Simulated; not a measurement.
## Geometry relaxation of Hf₃N₄ (part 1 of 2)

System: Hf₃N₄ (I-43d, 14 atoms in the cell).
Method: DFT r2SCAN, scalar-relativistic, plane waves, PAW, no spin polarisation.

The structure derives from an entry of the Crystallography Open Database. It belongs to a series of runs on one base structure; here: structure reported for this formula (I-43d, No. 220). Figures and captions count atoms from 1; the log counts them from 0 in places.

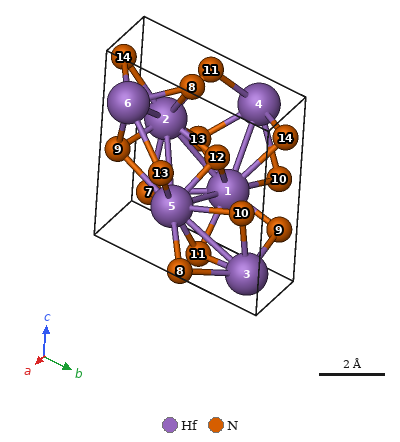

Figure 1. The starting structure (ball-and-stick view of the cell of the calculation, seen slightly off an axis; atoms are numbered from 1 in the order of the input).

Results in brief:

```csv
quantity,value
outcome,converged
space group (tolerance 0.01 Å),I-43d (220)
electrons treated,196
free energy,−97501.8996 eV
Fermi energy,21.701 eV
gap on the k-point mesh,1.35 eV
pressure,0.00 GPa
final volume,150.92 Å³
largest force (length of the vector) at the end,0.001 eV/Å
final cell,"a = 5.809 Å, b = 5.809 Å, c = 5.809 Å, α = 109.47°, β = 109.47°, γ = 109.47°"
hardware,"1 thread of Intel Xeon (Sapphire Rapids), 32 GiB of memory available, shared host"
wall time,3.7 min
peak memory,0.91 GiB
```

Remarks:

Spin–orbit coupling is left out, which matters for Hf.

Input:
```yaml
crystal:
  lattice:
    - [-3.3505, 3.3505, 3.3505]
    - [3.3505, -3.3505, 3.3505]
    - [3.3505, 3.3505, -3.3505]
  atoms:
    - { symbol: Hf, position: [0.25, 0.625, 0.375] }
    - { symbol: Hf, position: [0.375, 0.25, 0.625] }
    - { symbol: Hf, position: [0.75, 0.875, 0.125] }
    - { symbol: Hf, position: [0.125, 0.75, 0.875] }
    - { symbol: Hf, position: [0.625, 0.375, 0.25] }
    - { symbol: Hf, position: [0.875, 0.125, 0.75] }
    - { symbol: "N", position: [0.126, 0.126, 0.126] }
    - { symbol: "N", position: [0.874, 0.5, 0.0] }
    - { symbol: "N", position: [0.5, 0.0, 0.374] }
    - { symbol: "N", position: [0.0, 0.874, 0.5] }
    - { symbol: "N", position: [0.374, 0.5, 0.0] }
    - { symbol: "N", position: [0.626, 0.626, 0.626] }
    - { symbol: "N", position: [0.0, 0.374, 0.5] }
    - { symbol: "N", position: [0.5, 0.0, 0.874] }
basis:
  ecutwfc: 500
kpoints:
  mp_grid: { grid: [6, 6, 6] }
hamiltonian:
  xc: r2scan
scf:
  occupations: { method: gaussian, width: 0.02 }
output:
  forces: true
  stress: true
  eigenvalues: true
relax:
  adjacent_minimum: "off"
  f_tol: 0.01
  max_steps: 80
  cell: { stress_tol: 0.05 }
```

Launched with:
```bash
dft run input.yaml --threads 1 --pin off --max-ram 3072MiB --backend cpu --events-out ev --progress --plain --runs-dir out
```

The program's output:
```
Engine: dft, x86_64-unknown-linux-gnu
Pseudopotentials: kind: paw
Pseudopotential: Hf, paw, valence charge 26, recommended cutoff 500 eV (meta_gga), Hf.paw
Pseudopotential: N, paw, valence charge 5, recommended cutoff 500 eV (meta_gga), N.paw
Functional definition: r2SCAN
  parameter k0 = 0.174
  parameter k1 = 0.065
  parameter a1 = 4.9479
  exchange = r2scan_x(k0 = k0, k1 = k1, a1 = a1)
  correlation = r2scan_c
Crystal: 14 atoms, lattice volume = 150.449 Å³
Basis set: ecut = 500 eV, 3805 PW (Γ), exchange–correlation on 180×180×180 points (64 copies of the dense FFT grid, shifted against one another)
Bands: 118, of which v1, the nominal top of the filled ones, is band 98 counted from 1 (97 counted from 0)
Symmetry: 24 space group operations
Space group: I-43d (ITA 220), of the structure as read, at distance tolerance 5.3e-5 Å
k-points: 16 of 216 (time reversal used)
Non-local potential: Hf, projectors of the file, l = 0: 3, l = 1: 2, l = 2: 2, l = 3: 3
Non-local potential: N, projectors of the file, l = 0: 2, l = 1: 2, l = 2: 1
PAW form: soft (Blöchl's): semilocal exchange-correlation on the pseudo side does not see the compensation charge
PAW frozen core: Hf, regenerated for the run's functional (the file was generated under x = pbe(κ = 0.804, μ = 0.2195149727645171), c = pbe(β = 0.06672455060314922))
PAW frozen core: N, regenerated for the run's functional (the file was generated under x = pbe(κ = 0.804, μ = 0.2195149727645171), c = pbe(β = 0.06672455060314922))
PAW one-centre angular grid: Hf, 974 points (default); XC on 160 Gauss nodes
PAW one-centre angular grid: N, 302 points (default); XC on 160 Gauss nodes
Initial density: superposition of atomic densities (neutral atoms: chi_scale 0, normalization atom), corrected by the library's trained network
Initial wavefunctions: pseudopotential atomic-orbital guess
Functional: x = r2scan, c = r2scan; τ floored in thin density (d = 2e-4 eV/Å³)
SCF iter   1: F=—  HF=-97501.493596 eV  |F-HF|=—  |Δ(HF+E_count)|=         —  Δρ=1.15e-2  dr2=1.48e-1  dr2_τ=1.09e0  ethr=1.77e-3  ⟨swp⟩=6.0  Hψ=5729  notcnv=0  defer=54
preconditioner: auto → Resta (q_TF=auto, 2.851 Å⁻¹)  ε∞=5.8  [insulator: Δε(μ)=1.369 eV  Ē_g=18.759 eV  σ=0.020 eV  W_gap=1.00  n_scr=54 (ndim 8)  ℏωp=41.1 eV  f_vac=0.000  D(μ)=0.00/eV (n_scr^D=0)  ε∞_Penn≈5.8]
SCF iter   2: F=—  HF=-97501.888348 eV  |F-HF|=—  |Δ(HF+E_count)|=   3.95e-1  Δρ=7.27e-3  dr2=7.37e-2  dr2_τ=5.37e-3  ethr=7.56e-5  ⟨swp⟩=2.1  Hψ=3837  notcnv=0  defer=229
SCF iter   3: F=—  HF=-97501.881444 eV  |F-HF|=—  |Δ(HF+E_count)|=   6.90e-3  Δρ=4.40e-3  dr2=1.44e-2  dr2_τ=2.57e-3  ethr=3.76e-5  ⟨swp⟩=2.0  Hψ=2887  notcnv=0  defer=229
SCF iter   4: F=—  HF=-97501.883894 eV  |F-HF|=—  |Δ(HF+E_count)|=   2.45e-3  Δρ=1.89e-3  dr2=4.10e-3  dr2_τ=2.95e-4  ethr=7.33e-6  ⟨swp⟩=1.5  Hψ=1679  notcnv=0  defer=229
SCF iter   5: F=—  HF=-97501.884292 eV  |F-HF|=—  |Δ(HF+E_count)|=   3.98e-4  Δρ=3.26e-4  dr2=8.82e-5  dr2_τ=1.19e-5  ethr=2.09e-6  ⟨swp⟩=2.0  Hψ=2843  notcnv=0  defer=229
SCF iter   6: F=—  HF=-97501.884548 eV  |F-HF|=—  |Δ(HF+E_count)|=   2.56e-4  Δρ=1.24e-4  dr2=2.77e-5  dr2_τ=1.15e-6  ethr=4.50e-8  ⟨swp⟩=2.0  Hψ=2864  notcnv=0  defer=229
SCF iter   7: F=—  HF=-97501.884546 eV  |F-HF|=—  |Δ(HF+E_count)|=   2.17e-6  Δρ=1.12e-5  dr2=1.44e-7  dr2_τ=3.36e-8  ethr=1.41e-8  ⟨swp⟩=2.0  Hψ=2843  notcnv=0  defer=229
SCF iter   8: F=-97501.884546 eV  HF=-97501.884546 eV  |F-HF|=9.49e-9  |Δ(HF+E_count)|=   8.83e-8  Δρ=2.90e-6  dr2=9.76e-9  dr2_τ=5.29e-10  ethr=5.10e-11  ⟨swp⟩=9.9  Hψ=8782  notcnv=0
SCF 1 converged in 8 iterations: F = -97501.884546 eV  dr2 = 9.76e-9
  greatest PAW one-centre occupation: 0.998 electrons in one spin orbital (limit 2), on the Hf atom at site 1 (counted from 0), in its partial waves of l = 3
relax step   1: F+E_penalty+E_count = -97501.88454639 eV  Δ(F+E_penalty+E_count) = +0.000e0 eV  max|allowed force component| = 8.199e-2 eV/Å  Δτ_max = 0.0000 Å  P = +2.216 GPa  Ω = 150.449 Å³  (8 SCF iters, dr2 threshold 1.00e-7 eV, accepted)
Crystal: 14 atoms, lattice volume = 151.975 Å³
Basis set: ecut = 500 eV, 3925 PW (Γ), exchange–correlation on 180×180×180 points (64 copies of the dense FFT grid, shifted against one another)
Initial density: handed on by an earlier stage of this run
Initial wavefunctions: those handed on with the density
iter 1 solved again at ethr=1.38e-6 eV; its pass at ethr=3.10e-3 eV (dr2=2.71e-3 eV) is discarded
SCF iter   1: F=—  HF=-97501.878998 eV  |F-HF|=—  |Δ(HF+E_count)|=         —  Δρ=1.35e-3  dr2=2.54e-3  dr2_τ=1.86e-2  ethr=1.38e-6  ⟨swp⟩=2.0  Hψ=7751  notcnv=0
preconditioner: auto → Resta (q_TF=auto, 2.846 Å⁻¹)  ε∞=5.9  [insulator: Δε(μ)=1.360 eV  Ē_g=18.547 eV  σ=0.020 eV  W_gap=1.00  n_scr=54 (ndim 8)  ℏωp=40.9 eV  f_vac=0.000  D(μ)=0.00/eV (n_scr^D=0)  ε∞_Penn≈5.9]
SCF iter   2: F=—  HF=-97501.892976 eV  |F-HF|=—  |Δ(HF+E_count)|=   1.40e-2  Δρ=8.45e-4  dr2=1.12e-3  dr2_τ=3.71e-5  ethr=1.30e-6  ⟨swp⟩=2.0  Hψ=3776  notcnv=0
SCF iter   3: F=—  HF=-97501.893208 eV  |F-HF|=—  |Δ(HF+E_count)|=   2.32e-4  Δρ=7.20e-4  dr2=8.49e-4  dr2_τ=8.98e-5  ethr=5.69e-7  ⟨swp⟩=2.0  Hψ=3072  notcnv=0
SCF iter   4: F=—  HF=-97501.893021 eV  |F-HF|=—  |Δ(HF+E_count)|=   1.87e-4  Δρ=1.91e-4  dr2=5.80e-5  dr2_τ=2.63e-6  ethr=4.33e-7  ⟨swp⟩=2.0  Hψ=3072  notcnv=0
SCF iter   5: F=—  HF=-97501.893024 eV  |F-HF|=—  |Δ(HF+E_count)|=   3.04e-6  Δρ=4.44e-5  dr2=3.25e-6  dr2_τ=2.67e-7  ethr=2.96e-8  ⟨swp⟩=2.0  Hψ=3070  notcnv=0
SCF iter   6: F=—  HF=-97501.893018 eV  |F-HF|=—  |Δ(HF+E_count)|=   5.36e-6  Δρ=5.25e-5  dr2=3.51e-6  dr2_τ=3.36e-7  ethr=7.14e-10  ⟨swp⟩=6.9  Hψ=8710  notcnv=0
SCF iter   7: F=-97501.893019 eV  HF=-97501.893019 eV  |F-HF|=2.10e-7  |Δ(HF+E_count)|=   5.20e-7  Δρ=1.32e-5  dr2=2.78e-7  dr2_τ=3.72e-8  ethr=7.14e-10  ⟨swp⟩=3.0  Hψ=6942  notcnv=0
SCF 2 converged in 7 iterations: F = -97501.893019 eV  dr2 = 2.78e-7
  greatest PAW one-centre occupation: 0.998 electrons in one spin orbital (limit 2), on the Hf atom at site 4 (counted from 0), in its partial waves of l = 3
relax step   2: F+E_penalty+E_count = -97501.89301864 eV  Δ(F+E_penalty+E_count) = -8.472e-3 eV  max|allowed force component| = 2.354e-2 eV/Å  Δτ_max = 0.0045 Å  P = -1.005 GPa  Ω = 151.975 Å³  energy of the carried Pulay correction = -4.532e-4 eV  (7 SCF iters, dr2 threshold 1.40e-6 eV, accepted)
Crystal: 14 atoms, lattice volume = 151.427 Å³
iter 1 solved again at ethr=1.67e-7 eV; its pass at ethr=3.10e-3 eV (dr2=3.27e-4 eV) is discarded
SCF iter   1: F=—  HF=-97501.894748 eV  |F-HF|=—  |Δ(HF+E_count)|=         —  Δρ=5.16e-4  dr2=3.01e-4  dr2_τ=3.69e-3  ethr=1.67e-7  ⟨swp⟩=2.9  Hψ=7203  notcnv=0
preconditioner: auto → Resta (q_TF=auto, 2.848 Å⁻¹)  ε∞=5.9  [insulator: Δε(μ)=1.355 eV  Ē_g=18.558 eV  σ=0.020 eV  W_gap=1.00  n_scr=54 (ndim 8)  ℏωp=40.9 eV  f_vac=0.000  D(μ)=0.00/eV (n_scr^D=0)  ε∞_Penn≈5.9]
SCF iter   2: F=—  HF=-97501.896481 eV  |F-HF|=—  |Δ(HF+E_count)|=   1.73e-3  Δρ=3.51e-4  dr2=1.60e-4  dr2_τ=6.51e-6  ethr=1.54e-7  ⟨swp⟩=2.5  Hψ=3620  notcnv=0
SCF iter   3: F=—  HF=-97501.896517 eV  |F-HF|=—  |Δ(HF+E_count)|=   3.56e-5  Δρ=3.03e-4  dr2=1.48e-4  dr2_τ=1.79e-5  ethr=8.18e-8  ⟨swp⟩=2.0  Hψ=3072  notcnv=0
SCF iter   4: F=—  HF=-97501.896487 eV  |F-HF|=—  |Δ(HF+E_count)|=   2.99e-5  Δρ=1.05e-4  dr2=1.72e-5  dr2_τ=4.64e-7  ethr=7.55e-8  ⟨swp⟩=2.0  Hψ=3070  notcnv=0
SCF iter   5: F=—  HF=-97501.896486 eV  |F-HF|=—  |Δ(HF+E_count)|=   1.49e-6  Δρ=3.33e-5  dr2=1.88e-6  dr2_τ=8.34e-8  ethr=8.75e-9  ⟨swp⟩=2.1  Hψ=3067  notcnv=0
SCF iter   6: F=-97501.896485 eV  HF=-97501.896485 eV  |F-HF|=3.16e-7  |Δ(HF+E_count)|=   4.82e-7  Δρ=2.20e-5  dr2=6.94e-7  dr2_τ=4.90e-8  ethr=7.14e-10  ⟨swp⟩=7.4  Hψ=8332  notcnv=0
SCF 3 converged in 6 iterations: F = -97501.896485 eV  dr2 = 6.94e-7
relax step   3: F+E_penalty+E_count = -97501.89648475 eV  Δ(F+E_penalty+E_count) = -3.466e-3 eV  max|allowed force component| = 2.773e-2 eV/Å  Δτ_max = 0.0035 Å  P = -0.190 GPa  Ω = 151.427 Å³  energy of the carried Pulay correction = -2.910e-4 eV  (6 SCF iters, dr2 threshold 1.40e-6 eV, accepted)
Crystal: 14 atoms, lattice volume = 150.948 Å³
iter 1 solved again at ethr=5.76e-7 eV; its pass at ethr=3.10e-3 eV (dr2=1.13e-3 eV) is discarded
SCF iter   1: F=—  HF=-97501.897740 eV  |F-HF|=—  |Δ(HF+E_count)|=         —  Δρ=9.07e-4  dr2=1.12e-3  dr2_τ=1.12e-2  ethr=5.76e-7  ⟨swp⟩=4.7  Hψ=7421  notcnv=0
preconditioner: auto → Resta (q_TF=auto, 2.850 Å⁻¹)  ε∞=5.9  [insulator: Δε(μ)=1.352 eV  Ē_g=18.570 eV  σ=0.020 eV  W_gap=1.00  n_scr=54 (ndim 8)  ℏωp=41.0 eV  f_vac=0.000  D(μ)=0.00/eV (n_scr^D=0)  ε∞_Penn≈5.9]
SCF iter   2: F=—  HF=-97501.898715 eV  |F-HF|=—  |Δ(HF+E_count)|=   9.75e-4  Δρ=6.13e-4  dr2=5.33e-4  dr2_τ=1.95e-5  ethr=5.69e-7  ⟨swp⟩=2.0  Hψ=3157  notcnv=0
SCF iter   3: F=—  HF=-97501.898733 eV  |F-HF|=—  |Δ(HF+E_count)|=   1.77e-5  Δρ=3.64e-4  dr2=2.06e-4  dr2_τ=3.15e-5  ethr=2.72e-7  ⟨swp⟩=2.0  Hψ=3072  notcnv=0
SCF iter   4: F=—  HF=-97501.898693 eV  |F-HF|=—  |Δ(HF+E_count)|=   3.99e-5  Δρ=1.45e-4  dr2=2.93e-5  dr2_τ=1.91e-6  ethr=1.05e-7  ⟨swp⟩=2.0  Hψ=3018  notcnv=0
SCF iter   5: F=—  HF=-97501.898882 eV  |F-HF|=—  |Δ(HF+E_count)|=   1.89e-4  Δρ=2.68e-5  dr2=5.85e-7  dr2_τ=4.02e-8  ethr=1.49e-8  ⟨swp⟩=2.0  Hψ=3072  notcnv=0
SCF iter   6: F=—  HF=-97501.898882 eV  |F-HF|=—  |Δ(HF+E_count)|=   3.59e-7  Δρ=1.05e-5  dr2=1.10e-7  dr2_τ=2.34e-8  ethr=4.58e-11  ⟨swp⟩=8.3  Hψ=9377  notcnv=0
SCF iter   7: F=-97501.898882 eV  HF=-97501.898882 eV  |F-HF|=1.25e-8  |Δ(HF+E_count)|=   1.41e-7  Δρ=5.46e-6  dr2=3.67e-8  dr2_τ=3.16e-9  ethr=4.58e-11  ⟨swp⟩=4.8  Hψ=7149  notcnv=0
SCF 4 converged in 7 iterations: F = -97501.898882 eV  dr2 = 3.67e-8
  greatest PAW one-centre occupation: 0.998 electrons in one spin orbital (limit 2), on the Hf atom at site 5 (counted from 0), in its partial waves of l = 3
relax step   4: F+E_penalty+E_count = -97501.89888228 eV  Δ(F+E_penalty+E_count) = -2.398e-3 eV  max|allowed force component| = 1.633e-2 eV/Å  Δτ_max = 0.0077 Å  P = +0.258 GPa  Ω = 150.948 Å³  energy of the carried Pulay correction = -1.489e-4 eV  (7 SCF iters, dr2 threshold 8.98e-8 eV, accepted)
Crystal: 14 atoms, lattice volume = 150.921 Å³
iter 1 solved again at ethr=2.97e-7 eV; its pass at ethr=3.10e-3 eV (dr2=5.83e-4 eV) is discarded
SCF iter   1: F=—  HF=-97501.899449 eV  |F-HF|=—  |Δ(HF+E_count)|=         —  Δρ=6.26e-4  dr2=5.92e-4  dr2_τ=4.81e-3  ethr=2.97e-7  ⟨swp⟩=4.1  Hψ=6134  notcnv=0
preconditioner: auto → Resta (q_TF=auto, 2.850 Å⁻¹)  ε∞=5.9  [insulator: Δε(μ)=1.354 eV  Ē_g=18.573 eV  σ=0.020 eV  W_gap=1.00  n_scr=54 (ndim 8)  ℏωp=41.0 eV  f_vac=0.000  D(μ)=0.00/eV (n_scr^D=0)  ε∞_Penn≈5.9]
SCF iter   2: F=—  HF=-97501.899317 eV  |F-HF|=—  |Δ(HF+E_count)|=   1.32e-4  Δρ=4.09e-4  dr2=2.57e-4  dr2_τ=8.63e-6  ethr=2.97e-7  ⟨swp⟩=2.0  Hψ=3072  notcnv=0
SCF iter   3: F=—  HF=-97501.899290 eV  |F-HF|=—  |Δ(HF+E_count)|=   2.72e-5  Δρ=9.72e-5  dr2=9.59e-6  dr2_τ=2.69e-6  ethr=1.31e-7  ⟨swp⟩=2.0  Hψ=3092  notcnv=0
SCF iter   4: F=—  HF=-97501.899471 eV  |F-HF|=—  |Δ(HF+E_count)|=   1.81e-4  Δρ=4.90e-5  dr2=1.67e-6  dr2_τ=1.36e-7  ethr=4.89e-9  ⟨swp⟩=2.0  Hψ=3072  notcnv=0
SCF iter   5: F=-97501.899473 eV  HF=-97501.899473 eV  |F-HF|=4.09e-8  |Δ(HF+E_count)|=   1.69e-6  Δρ=9.96e-6  dr2=1.30e-7  dr2_τ=4.75e-8  ethr=8.48e-11  ⟨swp⟩=6.4  Hψ=10076  notcnv=0
SCF 5 converged in 5 iterations: F = -97501.899473 eV  dr2 = 1.30e-7
  greatest PAW one-centre occupation: 0.998 electrons in one spin orbital (limit 2), on the Hf atom at site 2 (counted from 0), in its partial waves of l = 3
relax step   5: F+E_penalty+E_count = -97501.89947256 eV  Δ(F+E_penalty+E_count) = -5.903e-4 eV  max|allowed force component| = 3.166e-4 eV/Å  Δτ_max = 0.0052 Å  P = -0.001 GPa  Ω = 150.921 Å³  energy of the carried Pulay correction = -1.406e-4 eV  (5 SCF iters, dr2 threshold 1.66e-7 eV, accepted)
Initial wavefunctions: pseudopotential atomic-orbital guess (no wavefunctions were taken with the density)
iter 1 solved again at ethr=4.09e-8 eV; its pass at ethr=3.10e-3 eV (dr2=8.02e-5 eV) is discarded
SCF iter   1: F=—  HF=-97501.899436 eV  |F-HF|=—  |Δ(HF+E_count)|=         —  Δρ=1.59e-5  dr2=1.35e-7  dr2_τ=6.59e-8  ethr=4.09e-8  ⟨swp⟩=3.9  Hψ=11439  notcnv=0
preconditioner: auto → Resta (q_TF=auto, 2.850 Å⁻¹)  ε∞=5.9  [insulator: Δε(μ)=1.355 eV  Ē_g=18.574 eV  σ=0.020 eV  W_gap=1.00  n_scr=54 (ndim 8)  ℏωp=41.0 eV  f_vac=0.000  D(μ)=0.00/eV (n_scr^D=0)  ε∞_Penn≈5.9]
SCF iter   2: F=—  HF=-97501.899606 eV  |F-HF|=—  |Δ(HF+E_count)|=   1.70e-4  Δρ=8.02e-6  dr2=3.13e-8  dr2_τ=2.62e-8  ethr=6.89e-11  ⟨swp⟩=2.2  Hψ=3459  notcnv=0
SCF iter   3: F=—  HF=-97501.899606 eV  |F-HF|=—  |Δ(HF+E_count)|=   2.59e-7  Δρ=3.09e-6  dr2=8.18e-9  dr2_τ=2.23e-9  ethr=1.60e-11  ⟨swp⟩=2.6  Hψ=3234  notcnv=0
SCF iter   4: F=—  HF=-97501.899607 eV  |F-HF|=—  |Δ(HF+E_count)|=   2.59e-8  Δρ=8.87e-7  dr2=7.92e-10  dr2_τ=3.54e-10  ethr=4.18e-12  ⟨swp⟩=2.0  Hψ=3198  notcnv=0
SCF iter   5: F=—  HF=-97501.899607 eV  |F-HF|=—  |Δ(HF+E_count)|=   1.96e-9  Δρ=7.13e-7  dr2=9.20e-11  dr2_τ=2.36e-10  ethr=1.00e-12  ⟨swp⟩=3.4  Hψ=7931  notcnv=0
SCF iter   6: F=-97501.899607 eV  HF=-97501.899607 eV  |F-HF|=1.46e-11  |Δ(HF+E_count)|=   3.01e-9  Δρ=7.92e-8  dr2=4.96e-12  dr2_τ=1.38e-12  ethr=1.00e-12  ⟨swp⟩=4.0  Hψ=6513  notcnv=0
SCF 6 converged in 6 iterations: F = -97501.899607 eV  dr2 = 4.96e-12
relax step   6: F+E_penalty+E_count = -97501.89960651 eV  Δ(F+E_penalty+E_count) = -1.339e-4 eV  max|allowed force component| = 2.969e-4 eV/Å  Δτ_max = 0.0000 Å  P = -0.001 GPa  Ω = 150.921 Å³  stress off target by 1.22e-3 GPa  SCF on the basis re-selected at this cell (its energy is not comparable with the rows above)  (6 SCF iters)
```

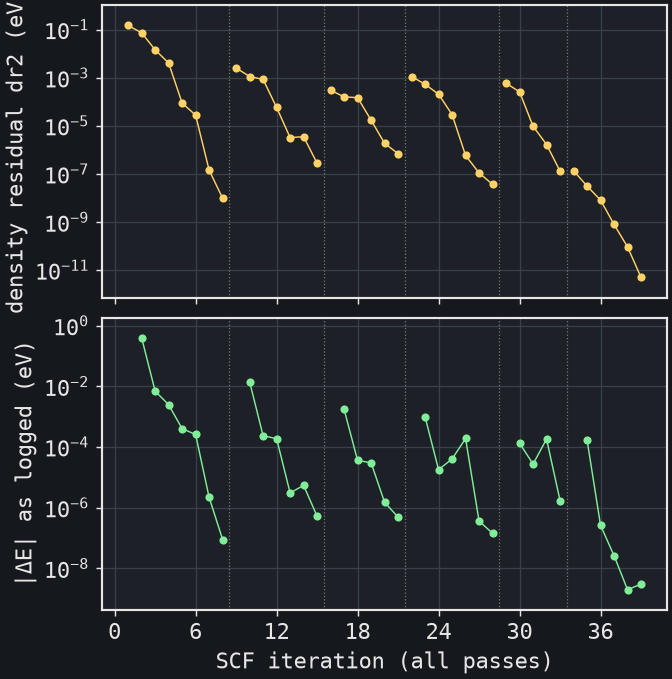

Figure 2. Convergence of the self-consistent field: density residual dr2 and size of the energy change against the SCF iteration. The dotted lines part the SCF passes of the relaxation: geometry steps, rejected trials and re-solves on a re-selected basis. The 6 passes take 5 to 8 iterations each, 39 in all.

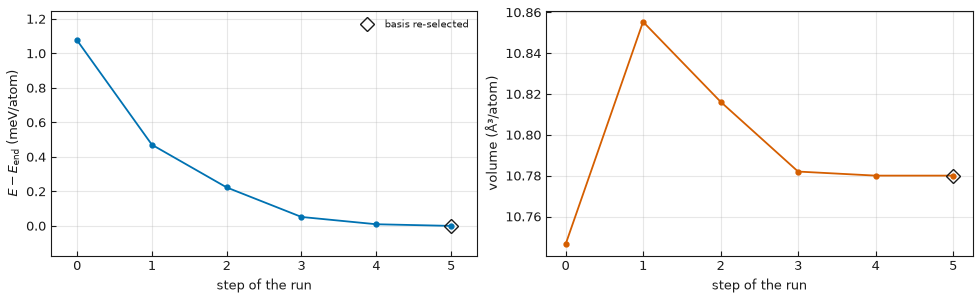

Figure 3. Progress of the relaxation, step by step (the first geometry is step 0 here and step 1 in the log).

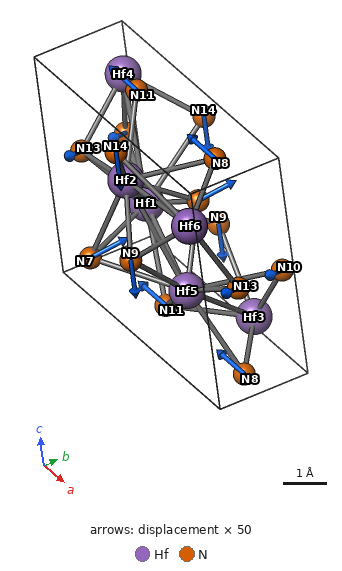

Figure 4. The starting structure with the displacements as blue arrows, magnified 50 times (ball-and-stick view of the cell of the calculation, seen slightly off an axis). The largest moves relative to the cell, 0.021 Å, are those of 8 atoms (N7, N8, N9, N10 and others). Hf stays in place. The volume changes by +0.3 %, with a = b = c 5.803 → 5.809 Å (+0.1 %). Distances before and after: Hf1–N12 2.179 → 2.193 Å, Hf1–N10 2.474 → 2.462 Å. The space group stays I-43d (No. 220). The energy falls by 1.1 meV per atom in 4 geometry steps. Largest force component: 0.082 eV/Å at the start, 0.0003 eV/Å at the end. Pressure: 2.22 GPa at the start and 0.00 GPa at the end. A last SCF at the same geometry on a re-selected plane-wave basis shifts the energy by next to nothing (0.0 meV per atom). (Atoms are counted from 1 in the order of the input.)
